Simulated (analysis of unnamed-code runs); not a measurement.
# Configuration-coordinate diagram: V_Cl in AlClO

A Cl vacancy (V_Cl) in AlClO (Pmmn), neutral, in a supercell of 144 atoms. The excited state was held by fixing the occupations (ΔSCF, PBEsol). Points are runs on the straight line between the two relaxed structures, lines harmonic fits.

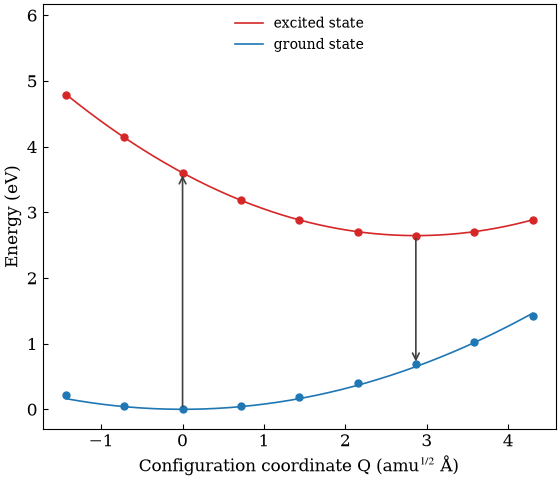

The two minima lie 2.86 amu¹ᐟ² Å apart, and the upper one is 2.64 eV higher. Absorption, straight up from the ground state's minimum, takes 3.61 eV and emission gives back 1.96 eV, so the Stokes shift is 1.65 eV. The zero-phonon line between the minima is at 2.64 eV. The curvatures amount to vibrations of 26 meV below and 31 meV above; with the relaxation energies of 0.68 and 0.96 eV this gives Huang–Rhys factors of 26.6 and 30.8. The host's structure is taken as given; whether AlClO has it at room conditions isn't tested. The diagram follows a single effective mode.

Values given without a source come from calculations.

Wall times in the study that this comes from, which may hold more runs than are used here, all on 4 threads of Arm Neoverse V2, shared host:

| run | level | formula | atoms | k-mesh | cutoff | runs | wall time |
| --- | --- | --- | --- | --- | --- | --- | --- |
| relaxation of atoms | PBEsol, spin-polarised | Al48Cl47O48 | 143 | 1×1×1 | 420 eV | 1 | 4.7 min |
| write-host-input (post-processing) | PBEsol | AlClO | 6 | – | – | 2 | 0.28 to 0.34 s each |
| relaxation of atoms | PBEsol | AlClO | 12 | 2×3×2 | 420 eV | 1 | 2.2 s |
| SCF and fields at the nuclei, from a saved state | PBEsol, spin-polarised | Al48Cl47O48 | 143 | 1×1×1 | 420 eV | 1 | 71 s |
| SCF | PBEsol | AlClO | 12 | 2×3×2 | 420 eV | 1 | 1.6 s |
| SCF and bands | PBEsol | AlClO | 6 | 9×8×4 | 420 eV | 1 | 6.7 s |
| place-levels (post-processing) | PBEsol | Al48Cl47O48 | 143 | – | – | 1 | 0.11 s |
| SCF, from a saved state | PBEsol, spin-polarised | Al48Cl47O48 | 143 | 1×1×1 | 420 eV | 20 | 23 s to 3 min each |
| relaxation of atoms, from a saved state | PBEsol, spin-polarised | Al48Cl47O48 | 143 | 1×1×1 | 420 eV | 1 | 15 min |

Each time is that of one step. Some steps read the files of earlier runs, which need not all be listed here.
